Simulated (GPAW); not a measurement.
# Cost against accuracy in the optics of Al2O3 (Corundum), part 2 of 2

Aim: to see which settings the spectrum of Al2O3 (Corundum) depends on, and what each costs.

GPAW 26.7.0; DFT, PBE, plane-wave PAW (GPAW data sets), scalar-relativistic, RPA, optical limit.

So far. Step 7 (Scissors of 0.75 eV): ε∞ goes from 3.06 to 2.94, at about the same cost with the bands' step included (this step alone took 43 s, against 43 s).

### Step 8. Scissors of 1 eV (continued)

The runs together, line E ∥ x. Im ε, E ∥ x against photon energy; read off at these points:

```tsv
photon energy (eV)	base run	scissors of 1 eV
0.00	0	0
0.50	0.00166	0.00128
1.00	0.00337	0.00258
1.50	0.00518	0.00395
2.00	0.00714	0.00540
2.50	0.00935	0.00700
3.00	0.0119	0.00878
3.50	0.0150	0.0108
4.00	0.0189	0.0133
4.50	0.0241	0.0162
5.00	0.0317	0.0200
5.50	0.0454	0.0251
6.00	0.0926	0.0327
6.50	0.278	0.0463
7.00	0.487	0.0933
7.50	0.981	0.280
8.00	0.721	0.487
8.50	1.43	0.986
8.64	1.70	1.02
9.00	1.05	0.725
9.50	2.13	1.43
10.00	2.86	1.05
10.50	3.55	2.12
11.00	4.81	2.86
11.25	5.09	3.18
11.50	4.89	3.55
12.00	4.22	4.81
12.26	4.45	5.08
12.50	4.32	4.89
13.00	3.60	4.21
13.50	2.97	4.31
```

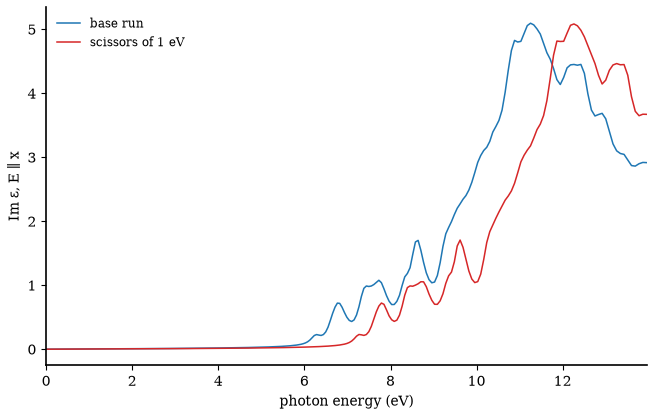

Im ε, E ∥ x, plotted against photon energy.

ε∞ goes from 3.06 to 2.91, at about the same cost with the bands' step included (this step alone took 42 s, against 43 s).

The most distinct maxima of the Im ε, E ∥ x (base run) lie at 8.64 and 11.25 eV, the highest at 11.3 eV. 

### Step 9. Scissors of 1.5 eV

The input, df.py:

```python
from gpaw.response.df import DielectricFunction

df = DielectricFunction('full.gpw', frequencies={'type': 'nonlinear', 'domega0': 0.03, 'omega2': 8},
                        ecut=50,
                        eta=0.12,
                        nbands=57,
                        eshift=1.5,
                        txt='df.txt')
for direction in ['x', 'z']:
    df.get_dielectric_function(xc='RPA', direction=direction, filename=f'df_{direction}.csv')
```

The run is started by

```bash
OMP_NUM_THREADS=1 python df.py
```

Numbers of over 12 decimals in the logs are rounded to 6 here.

The program printed:

```text
Using integrator: PointIntegrator
NonLinearFrequencyDescriptor(from 0.000 to 46.201 eV, 455 points)
Nonperiodic BCs:  [False False False]
Using integrator: PointIntegrator
NonLinearFrequencyDescriptor(from 0.000 to 46.201 eV, 455 points)
Nonperiodic BCs:  [False False False]

Calculating chi0 body with:
    Ground state adapter containing:
    Number of spins: 1
    Number of kpoints: 343
    Number of irreducible kpoints: 60
    Number of completely occupied states: 24
    Number of partially occupied states: 24

    Linear response parametrization:
    q_c: [0.0, 0.0, 0.0]
[...]
Calculating chi0 optical extensions with:
    Ground state adapter containing:
    Number of spins: 1
    Number of kpoints: 343
    Number of irreducible kpoints: 60
    Number of completely occupied states: 24
    Number of partially occupied states: 24

    Linear response parametrization:
    Number of frequency points: 455
    Planewave cutoff: 50.0
    Number of bands: 57
    Number of planewaves: 65
    Broadening (eta): 0.12
Integrating chi0 head and wings.

Symmetries of q_c:
    Direct symmetries (Uq -> q): 6
    Indirect symmetries (TUq -> q): 0
In total 6 allowed symmetries.

60 groups of equivalent kpoints. 82.507289% reduction.

Integral kind: spectral function wings
```

The job ended after 42 s (1 thread of Arm Neoverse V2, shared host; peak memory 0.31 GiB).

Numbers from this step:

- electronic dielectric constant ε∞, mean over x, y and z (by symmetry where fewer were run): 2.845

The Im ε, E ∥ x has structure finer than the step of the table below, so its rows give means over 0.5 eV, whole bins alone (the curve runs from 0 to 14.0 eV). Peaks (eV: height): base run 8.64: 1.70, 11.25: 5.10; scissors of 1.5 eV 10.10: 1.68, 12.75: 5.10.

The runs together, line E ∥ x. The Im ε, E ∥ x by photon energy; means over each step:

```tsv
photon energy (eV)	base run	scissors of 1.5 eV
0.5	0.00166	0.00113
1.0	0.00337	0.00229
1.5	0.00518	0.00349
2.0	0.00715	0.00476
2.5	0.00937	0.00614
3.0	0.0119	0.00767
3.5	0.0150	0.00940
4.0	0.0189	0.0114
4.5	0.0242	0.0138
5.0	0.0320	0.0167
5.5	0.0463	0.0205
6.0	0.111	0.0256
6.5	0.363	0.0333
7.0	0.559	0.0475
7.5	0.951	0.112
8.0	0.831	0.364
8.5	1.38	0.559
9.0	1.24	0.949
9.5	2.10	0.831
10.0	2.83	1.38
10.5	3.64	1.24
11.0	4.84	2.10
11.5	4.84	2.83
12.0	4.32	3.65
12.5	4.17	4.84
13.0	3.49	4.84
13.5	2.97	4.32
```

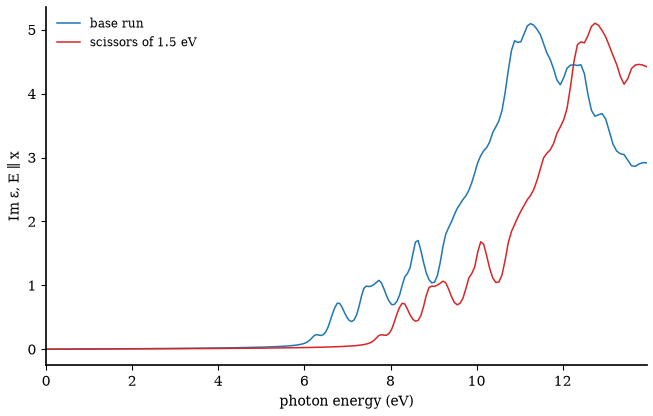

Im ε, E ∥ x against photon energy.

ε∞ goes from 3.06 to 2.85, at about the same cost with the bands' step included (this step alone took 42 s, against 43 s).

### Step 10. Cost and result

Times include the step that made the bands; memory is that of the last step alone.

Times are for 1 thread of Arm Neoverse V2, shared host. The runs compared:

```tsv
no.	run	electronic dielectric constant ε∞, mean over x, y and z (by symmetry where fewer were run)	time	memory (GiB)
1	dielectric function, RPA	3.055	4.5 min	0.3
2	scissors of 0.25 eV	3.016	4.5 min	0.3
3	scissors of 0.5 eV	2.979	4.5 min	0.31
4	scissors of 0.75 eV	2.944	4.5 min	0.3
5	scissors of 1 eV	2.910	4.5 min	0.31
6	scissors of 1.5 eV	2.845	4.5 min	0.31
```

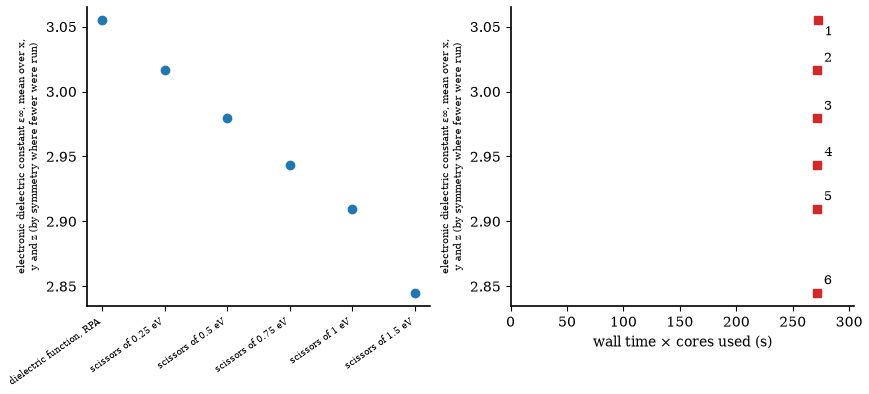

The series as plots; the last panel sets the first result against cost, with the runs numbered as in the table.

### Step 11. Summary of results

```yaml
electronic_dielectric_constant_eps_infinity_mean_over_x_y_and_z_by_symmetry_where_fewer_were_run_rpa: 3.06
```

**Reading.** ε∞ moves most in “scissors of 1.5 eV” (-7 %), “scissors of 1 eV” (-5 %) and “scissors of 0.75 eV” (-4 %). On the mesh the gap is 6.21 eV and the least direct gap 6.21 eV. Across the runs of step 10 the electronic dielectric constant ε∞, mean over x, y and z (by symmetry where fewer were run) runs from 2.85 (scissors of 1.5 eV) to 3.06 (dielectric function, RPA). Excitons and phonon-assisted transitions are missing; PBE gaps are as a rule too small, which pulls the onset down and ε∞ up. In this version of GPAW the matrix elements of the optical limit are incomplete, which can lower ε − 1 by up to a tenth where first-row anions or d states rule, and shift it by more in d metals. In the base run the sum runs over mesh points 0.23 Å⁻¹ apart with no interpolation, so peaks are partly noise of the mesh and static values carry its error.

[Machine, clock and banner lines and Python warnings are left out of the logs.]

[Logs are printed without paths, hosts, clocks, repeated set-up lines and the standing remarks that a program may print on its own settings, such as how far it seeks lower states.]

[Hosts, paths, dates, database ids (printed as entryN), source tags and the programs' standing remarks are cut or masked in the printed files.]
